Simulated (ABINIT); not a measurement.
## AgCl (Pm-3m): a self-consistent loop beyond G0W0, cycle by cycle

Aim: iterate the self-energy on AgCl (Pm-3m) and follow the gap from cycle to cycle.

Program: ABINIT 10.8.3. Level of theory: LDA and many-body steps on it, plane waves. Results are calculated unless marked as measured.

### 1. Starting point

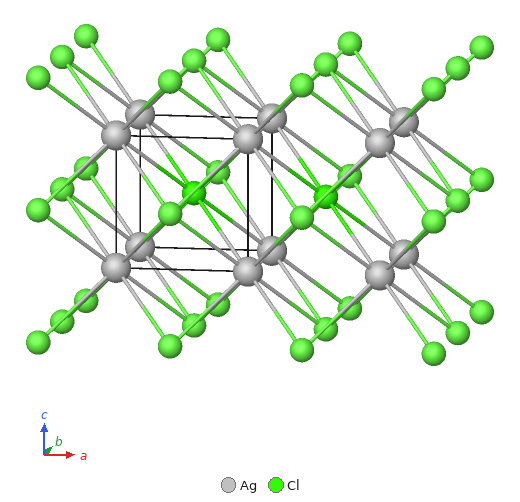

Start, viewed slightly off an axis; silver light grey, chlorine green. 2×1×1 cells are drawn. Some periodic images of atoms are drawn too.

The cell and positions are those that the Materials Project relaxed with its own functionals (PBE, PBE+U or r2SCAN), kept fixed. This is not the form that AgCl usually takes at ambient conditions.

### 2. Empty states on the mesh, 4×4×4 mesh, 47 bands

This step: ABINIT 10.8.3; DFT, LDA, plane waves, norm-conserving pseudopotentials.

The sums over transitions need many empty states on a uniform mesh; this step solves for them.

File run.abi:

```
acell 3*1.0 Angstrom
rprim 
  3.433973000000 0.000000000000 0.000000000000
  0.000000000000 3.433973000000 0.000000000000
  0.000000000000 0.000000000000 3.433973000000
ntypat 2
znucl 47 17
natom 2
typat 1 2
xred 
  0.000000000000 0.000000000000 0.000000000000
  0.500000000000 0.500000000000 0.500000000000
pp_dirpath "pseudos"
pseudos "Ag.upf, Cl.upf"
ecut 39
ngkpt 4 4 4
nshiftk 1
shiftk 0 0 0
kptopt 1
chksymbreak 0
iscf -2
irdden 1
istwfk *1
nband 47
nbdbuf 4
tolwfr 1e-09
nstep 60
prtvol 0
indata_prefix "in"
outdata_prefix "out"
tmpdata_prefix "tmp"
```

Launch:

```bash
$ OMP_NUM_THREADS=1 mpirun -n 4 abinit run.abi > log
```

Numbers of over 12 decimals in the logs are rounded to 6 here.

Output:

```text
.Version 10.8.3 of ABINIT. v10.8.2 released Aug 2026.

 Symmetries : space group Pm -3 m (#221); Bravais cP (primitive cubic)
[... echo of the input left out ...]
== DATASET  1 ==================================================================
-   mpi_nproc: 4, omp_nthreads: 1 (-1 if OMP is not activated)

--- !DatasetInfo
iteration_state: {dtset: 1, }
dimensions: {natom: 2, nkpt: 10, mband: 47, nsppol: 1, nspinor: 1, nspden: 1, mpw: 3197, }
cutoff_energies: {ecut:  39.0, pawecutdg:  -1.0, }
[...]
0.90339    0.94177    0.94177    0.97806    1.22494    1.26113    1.26113    1.26113
   1.35262    1.35262    1.35262    1.35289    1.35289    1.55901    1.67940    1.67940
   1.67940    1.77228    1.77228    1.77228    1.90930    1.90934    1.91022
 prteigrs : prtvol=0 or 1, do not print more k-points.

== END DATASET(S) ==============================================================
================================================================================

 -outvars: echo values of variables after computation  --------
            nband          47
             nkpt          10
          spgroup         221
 [... the other variables as echoed above ...]

 Calculation completed.
```

Elapsed: 8.4 s, on 4 MPI ranks of Arm Neoverse V2, shared host; peak memory 0.31 GiB; 33 s of CPU time.

Numbers from this step:

- gap: 0.2732 eV
- k of the valence top: 0.5, 0, 0
- k of the conduction bottom: 0, 0, 0
- least direct gap: 1.787 eV
- k points computed: 10
- lowest point of the top converged band, above the valence top: 40.39 eV

On this mesh the gap is 0.273 eV.

The density comes from a self-consistent run that is not shown.

### 3. Screening, 4×4×4 mesh, 43 bands, screening to 108.8 eV

The RPA dielectric matrix is built and inverted for each q.

This step: RPA screening on LDA, plane waves, norm-conserving pseudopotentials.

run.abi: that of step 2 with these lines changed.

```diff
@@ -20,10 +20,11 @@
 chksymbreak 0
-iscf -2
-irdden 1
 istwfk *1
-nband 47
-nbdbuf 4
-tolwfr 1e-09
-nstep 60
-prtvol 0
+occopt 1
+irdwfk 1
+optdriver 3
+nband 43
+ecuteps 4
+inclvkb 2
+awtr 1
+symchi 1
 indata_prefix "in"
```

Output:

```text
.Version 10.8.3 of ABINIT. v10.8.2 released Aug 2026.

 Symmetries : space group Pm -3 m (#221); Bravais cP (primitive cubic)
[... echo of the input left out ...]
== DATASET  1 ==================================================================
-   mpi_nproc: 4, omp_nthreads: 1 (-1 if OMP is not activated)

--- !DatasetInfo
iteration_state: {dtset: 1, }
dimensions: {natom: 2, nkpt: 10, mband: 43, nsppol: 1, nspinor: 1, nspden: 1, mpw: 3197, }
cutoff_energies: {ecut:  39.0, pawecutdg:  -1.0, }
electrons: {nelect:   2.60000000E+01, charge:   0.00000000E+00, occopt:   1.00000000E+00, tsmear:   1.00000000E-02, }

 SCREENING: Calculation of the susceptibility and dielectric matrices

 Based on a program developped by R.W. Godby, V. Olevano, G. Onida, and L. Reining.
 Incorporated in ABINIT by V. Olevano, G.-M. Rignanese, and M. Torrent.
.Using double precision arithmetic ; gwpc =  8

[... cell and pseudopotentials left out ...]
--------------------------------------------------------------------------------

 ==== K-mesh for the wavefunctions ====
 Number of points in the irreducible wedge :    10
[... list of points left out ...]
 Together with 48 symmetry operations and time-reversal symmetry
 yields    64 points in the full Brillouin Zone.

 ==== Q-mesh for the screening function ====
 Number of points in the irreducible wedge :    10
[... list of points left out ...]
 Together with 48 symmetry operations and time-reversal symmetry
 yields    64 points in the full Brillouin Zone.

 setmesh: FFT mesh size selected  =    24x   24x   24
          total number of points  =        13824

 vcoul_init : cutoff-mode = AUXILIARY_FUNCTION
 q-points for optical limit:   1
     1)      0.000010    0.000020    0.000030

- screening: taking advantage of time-reversal symmetry
- Maximum band index for partially occupied states nbvw = 13
- Remaining bands to be divided among processors   nbcw = 30
- Number of bands treated by each node ~7

 Number of electrons calculated from density =   26.0000; Expected =   26.0000
 average of density, n =  0.095145
 r_s =    1.3589
 omega_plasma =   29.7542 [eV]

 calculating chi0 at frequencies [eV] :
  1    0.000000E+00    0.000000E+00
  2    0.000000E+00    2.975423E+01

--------------------------------------------------------------------------------
  q-point number  1        q = ( 0.000000, 0.000000, 0.000000) [r.l.u.]
--------------------------------------------------------------------------------
[... chi0 elements left out ...]
 For q-point:  0.000010 0.000020 0.000030
  dielectric constant =   8.3429
  dielectric constant without local fields =   8.7578

  Average fulfillment of the sum rule on Im[epsilon] for q-point    1 :     34.53  [%]
[... wings left out ...]
  q-point number  2        q = ( 0.250000, 0.000000, 0.000000) [r.l.u.]
--------------------------------------------------------------------------------
[... chi0 elements left out ...]
  Average fulfillment of the sum rule on Im[epsilon] for q-point    2 :     52.28  [%]

 [... 8 further q-points ...]
```

Wall time 8.1 s (4 MPI ranks); peak memory 0.57 GiB.

Numbers from this step:

```
ε∞ with local fields, on this mesh, along the program's q direction : 8.343
the same without local fields                                       : 8.758
plasma frequency                                                    : 29.75 eV
plane waves in the screening matrix                                 : 93
```

Local fields lower ε∞ by 5 %. On a Γ-centred mesh this coarse the value itself is usually too large, while a short band sum pulls it down.

### 4. G0W0

The self-energy is evaluated for the states that the input lists, and the levels follow from it, in one-shot runs by the linearised quasiparticle equation.

This step: G0W0 on LDA, plane waves, norm-conserving pseudopotentials.

run.abi: that of step 3 with these lines changed.

```diff
@@ -23,8 +23,17 @@
 irdwfk 1
-optdriver 3
+optdriver 4
 nband 43
+gwcalctyp 0
+ecutsigx 39
+symsigma 1
+nkptgw 2
+kptgw 
+  0.5000000000 0.0000000000 0.0000000000
+  0.0000000000 0.0000000000 0.0000000000
+bdgw 
+  12 15
+  11 16
 ecuteps 4
-inclvkb 2
-awtr 1
-symchi 1
+irdscr 1
+ppmodel 1
 indata_prefix "in"
```

Output:

```text
.Version 10.8.3 of ABINIT. v10.8.2 released Aug 2026.

 Symmetries : space group Pm -3 m (#221); Bravais cP (primitive cubic)
[... echo of the input left out ...]
== DATASET  1 ==================================================================
-   mpi_nproc: 4, omp_nthreads: 1 (-1 if OMP is not activated)

--- !DatasetInfo
iteration_state: {dtset: 1, }
dimensions: {natom: 2, nkpt: 10, mband: 43, nsppol: 1, nspinor: 1, nspden: 1, mpw: 3197, }
cutoff_energies: {ecut:  39.0, pawecutdg:  -1.0, }
electrons: {nelect:   2.60000000E+01, charge:   0.00000000E+00, occopt:   1.00000000E+00, tsmear:   1.00000000E-02, }

 SIGMA: Calculation of the GW corrections

 Based on a program developped by R.W. Godby, V. Olevano, G. Onida, and L. Reining.
 Incorporated in ABINIT by V. Olevano, G.-M. Rignanese, and M. Torrent.
.Using double precision arithmetic ; gwpc =  8

[... cell and pseudopotentials left out ...]
--------------------------------------------------------------------------------

 ==== K-mesh for the wavefunctions ====
 Number of points in the irreducible wedge :    10
[... list of points left out ...]
 Together with 48 symmetry operations and time-reversal symmetry
 yields    64 points in the full Brillouin Zone.

 ==== Q-mesh for screening function ====
 Number of points in the irreducible wedge :    10
[... list of points left out ...]
 Together with 48 symmetry operations and time-reversal symmetry
 yields    64 points in the full Brillouin Zone.

 vcoul_init : cutoff-mode = AUXILIARY_FUNCTION
 q-points for optical limit:   1
     1)      0.000010    0.000020    0.000030
 setmesh: FFT mesh size selected  =    40x   40x   40
          total number of points  =        64000

 Number of electrons calculated from density =   26.0000; Expected =   26.0000
 average of density, n =  0.095145
 r_s =    1.3589
 omega_plasma =   29.7542 [eV]

 === KS Band Gaps ===
  >>>> For spin  1
   Minimum direct gap =   1.7872 [eV], located at k-point      :   0.0000  0.0000  0.0000
   Fundamental gap    =   0.2732 [eV], Top of valence bands at :   0.5000  0.0000  0.0000
                                       Bottom of conduction at :   0.0000  0.0000  0.0000
 SIGMA fundamental parameters:
 PLASMON POLE MODEL  1
 number of plane-waves for SigmaX                 3191
 number of plane-waves for SigmaC and W             93
 number of plane-waves for wavefunctions          3191
 number of bands                                    43
 number of independent spin polarizations            1
 number of spinorial components                      1
 number of k-points in IBZ                          10
 number of q-points in IBZ                          10
 number of symmetry operations                      48
 number of k-points in BZ                           64
 number of q-points in BZ                           64
 number of frequencies for dSigma/dE                 9
 frequency step for dSigma/dE [eV]                0.25
 number of omega for Sigma on real axis              0
 max omega for Sigma on real axis  [eV]           0.00
 zcut for avoiding poles [eV]                     0.10

 EPSILON^-1 parameters (SCR file):
 dimension of the eps^-1 matrix on file             93
 dimension of the eps^-1 matrix used                93
 number of plane-waves for wavefunctions          3191
 number of bands                                    43
 number of q-points in IBZ                          10
 number of frequencies                               2
 number of real frequencies                          1
 number of imag frequencies                          1

 matrix elements of self-energy operator (all in [eV])

 Perturbative Calculation

--- !SelfEnergy_ee
iteration_state: {dtset: 1, }
kpoint     : [   0.500,    0.000,    0.000, ]
spin       : 1
KS_gap     :    4.617
QP_gap     :    6.004
Delta_QP_KS:    1.387
data: !SigmaeeData |
     Band     E0 <VxcDFT>   SigX SigC(E0)      Z dSigC/dE  Sig(E)    E-E0       E
       12   4.514 -18.976 -23.695   4.086   0.785  -0.273 -19.473  -0.497   4.017
       13   4.514 -18.976 -23.695   4.086   0.785  -0.273 -19.473  -0.497   4.017
       14   9.131 -10.713  -5.763  -3.868   0.823  -0.215  -9.823   0.890  10.021
       15   9.796 -14.024  -8.174  -4.301   0.798  -0.254 -12.788   1.235  11.031

--- !SelfEnergy_ee
iteration_state: {dtset: 1, }
kpoint     : [   0.000,    0.000,    0.000, ]
spin       : 1
KS_gap     :    1.787
QP_gap     :    3.309
Delta_QP_KS:    1.521
data: !SigmaeeData |
     Band     E0 <VxcDFT>   SigX SigC(E0)      Z dSigC/dE  Sig(E)    E-E0       E
       11   3.000 -14.227 -18.416   3.486   0.778  -0.285 -14.774  -0.547   2.453
       12   3.000 -14.227 -18.416   3.486   0.778  -0.285 -14.774  -0.547   2.453
       13   3.000 -14.227 -18.416   3.486   0.778  -0.285 -14.774  -0.547   2.453
       14   4.787 -11.879  -7.280  -3.410   0.819  -0.221 -10.905   0.974   5.762
       15  13.687 -12.371  -7.117  -3.965   0.817  -0.224 -11.318   1.053  14.740
       16  13.687 -12.371  -7.117  -3.965   0.817  -0.224 -11.318   1.053  14.740

== END DATASET(S) ==============================================================
================================================================================

 -outvars: echo values of variables after computation  --------
           etotal      0.0000000000E+00
            nband          43
             nkpt          10
          spgroup         221
 [... the other variables as echoed above ...]

 Calculation completed.
```

Elapsed: 3.2 s, on 4 MPI ranks; peak memory 0.5 GiB; 12 s of CPU time.

Numbers from this step:

```yaml
g0w0_gap_on_the_points_computed: 1.745 eV
starting_gap_on_the_mesh: 0.2732 eV
k_of_the_valence_top: 0.5, 0, 0
k_of_the_conduction_bottom: 0, 0, 0
z_at_the_valence_top: 0.785
z_at_the_conduction_bottom: 0.819
least_direct_g0w0_gap_on_the_computed_points: 3.309 eV
```

The gap on the mesh goes from 0.27 eV to 1.74 eV, a correction of +1.47 eV.

### 5. QSGW, cycle 1

This step: QSGW on LDA, plane waves, norm-conserving pseudopotentials.

run.abi: that of step 4 with these lines changed.

```diff
@@ -25,12 +25,28 @@
 nband 43
-gwcalctyp 0
+gwcalctyp 28
 ecutsigx 39
-symsigma 1
-nkptgw 2
+symsigma 0
+nkptgw 10
 kptgw 
+  0.0000000000 0.0000000000 0.0000000000
+  0.2500000000 0.0000000000 0.0000000000
   0.5000000000 0.0000000000 0.0000000000
-  0.0000000000 0.0000000000 0.0000000000
+  0.2500000000 0.2500000000 0.0000000000
+  0.5000000000 0.2500000000 0.0000000000
+  0.5000000000 0.5000000000 0.0000000000
+  0.2500000000 0.2500000000 0.2500000000
+  0.5000000000 0.2500000000 0.2500000000
+  0.5000000000 0.5000000000 0.2500000000
+  0.5000000000 0.5000000000 0.5000000000
 bdgw 
-  12 15
-  11 16
+  6 32
+  6 32
+  6 32
+  6 32
+  6 32
+  6 32
+  6 32
+  6 32
+  6 32
+  6 32
 ecuteps 4
@@ -38,2 +54,3 @@
 ppmodel 1
+rhoqpmix 0.3
 indata_prefix "in"
```

Output:

```text
.Version 10.8.3 of ABINIT. v10.8.2 released Aug 2026.

 Symmetries : space group Pm -3 m (#221); Bravais cP (primitive cubic)
[... echo of the input left out ...]
== DATASET  1 ==================================================================
-   mpi_nproc: 4, omp_nthreads: 1 (-1 if OMP is not activated)

--- !DatasetInfo
iteration_state: {dtset: 1, }
dimensions: {natom: 2, nkpt: 10, mband: 43, nsppol: 1, nspinor: 1, nspden: 1, mpw: 3197, }
cutoff_energies: {ecut:  39.0, pawecutdg:  -1.0, }
electrons: {nelect:   2.60000000E+01, charge:   0.00000000E+00, occopt:   1.00000000E+00, tsmear:   1.00000000E-02, }

 SIGMA: Calculation of the GW corrections

 Based on a program developped by R.W. Godby, V. Olevano, G. Onida, and L. Reining.
 Incorporated in ABINIT by V. Olevano, G.-M. Rignanese, and M. Torrent.
.Using double precision arithmetic ; gwpc =  8

[... cell and pseudopotentials left out ...]
--------------------------------------------------------------------------------

 ==== K-mesh for the wavefunctions ====
 Number of points in the irreducible wedge :    10
[... list of points left out ...]
 Together with 48 symmetry operations and time-reversal symmetry
 yields    64 points in the full Brillouin Zone.

 ==== Q-mesh for screening function ====
 Number of points in the irreducible wedge :    10
[... list of points left out ...]
 Together with 48 symmetry operations and time-reversal symmetry
 yields    64 points in the full Brillouin Zone.

 vcoul_init : cutoff-mode = AUXILIARY_FUNCTION
 q-points for optical limit:   1
     1)      0.000010    0.000020    0.000030
 setmesh: FFT mesh size selected  =    40x   40x   40
          total number of points  =        64000

 Number of electrons calculated from density =   26.0000; Expected =   26.0000
[...]
spin       : 1
KS_gap     :    3.413
QP_gap     :    5.460
Delta_QP_KS:    2.047
data: !SigmaeeData |
     Band     E_DFT   <VxcDFT>   E(N-1)  <Hhartree>   SigX  SigC[E(N-1)]    Z     dSigC/dE  Sig[E(N)]  DeltaE  E(N)_pert E(N)_diago
[...]
--- !SelfEnergy_ee
iteration_state: {dtset: 1, }
kpoint     : [   0.500,    0.500,    0.500, ]
spin       : 1
KS_gap     :    4.695
QP_gap     :    6.448
Delta_QP_KS:    1.753
data: !SigmaeeData |
     Band     E_DFT   <VxcDFT>   E(N-1)  <Hhartree>   SigX  SigC[E(N-1)]    Z     dSigC/dE  Sig[E(N)]  DeltaE  E(N)_pert E(N)_diago
[...]
31    34.326   -11.775    34.326    46.101    -3.809    -5.801     1.000     0.000    -9.610     2.164    36.490    36.573
       32    34.326   -11.775    34.326    46.101    -3.809    -5.749     1.000     0.000    -9.558     2.217    36.543    36.578

 New Fermi energy :        1.811838E-01 Ha ,    4.930262E+00 eV

 === QP Band Gaps ===
  >>>> For spin  1
   Minimum direct gap =   3.7172 [eV], located at k-point      :   0.0000  0.0000  0.0000
   Fundamental gap    =   2.0925 [eV], Top of valence bands at :   0.5000  0.0000  0.0000
                                       Bottom of conduction at :   0.0000  0.0000  0.0000

 writing QP data on file : out_QPS

 Convergence of QP corrections
 >>>>> For spin  1 <<<<<
.  kptgw no:  1; Maximum DeltaE = (   1.046  -0.031) for band index: 24
.  kptgw no:  2; Maximum DeltaE = (   1.378   0.001) for band index: 15
.  kptgw no:  3; Maximum DeltaE = (   1.790  -0.009) for band index: 27
[...]
.  kptgw no:  9; Maximum DeltaE = (   1.188   0.008) for band index: 16
.  kptgw no: 10; Maximum DeltaE = (   1.751   0.001) for band index: 25

== END DATASET(S) ==============================================================
================================================================================

 -outvars: echo values of variables after computation  --------
           etotal      0.0000000000E+00
            nband          43
             nkpt          10
          spgroup         221
 [... the other variables as echoed above ...]

 Calculation completed.
```

Elapsed: 1.7 min, on 4 MPI ranks; peak memory 1.8 GiB; 6.8 min of CPU time.

Numbers from this step:

```yaml
quasiparticle_gap_on_the_mesh: 2.093 eV
gap_of_the_density_functional_on_the_mesh: 0.2732 eV
k_of_the_valence_top: 0.5, 0, 0
k_of_the_conduction_bottom: 0, 0, 0
z_at_the_valence_top: 1
z_at_the_conduction_bottom: 1
least_direct_quasiparticle_gap_on_the_computed_points: 3.718 eV
```

Against G0W0 in ABINIT (4×4×4 mesh, 43 bands, screening to 108.8 eV, Godby-Needs plasmon pole), the gap moves by +0.348 eV.

(Continued in part 2 of 3.)

[Paths, hosts, dates, memory and timing lines, banners, echoed tables and standing remarks are left out of the program output.]

[Logs are printed without paths, hosts, clocks, repeated set-up lines and the standing remarks that a program may print on its own settings, such as how far it seeks lower states.]

[Runs of the session that timed out or met a known fault of the program may be left out.]

[Hosts, paths, dates, database ids (printed as entryN), source tags and the programs' standing remarks are cut or masked in the printed files.]

[G0W0 gaps are taken among the corrected bands and points alone; a level outside them can change the order at an edge.]

[Where the unnamed code stands beside ABINIT at settings called matched, ABINIT's density can come from a denser mesh and the files from another edition; pairs whose starting gaps differed by over 0.03 eV were left out, so agreement reads better than it is.]
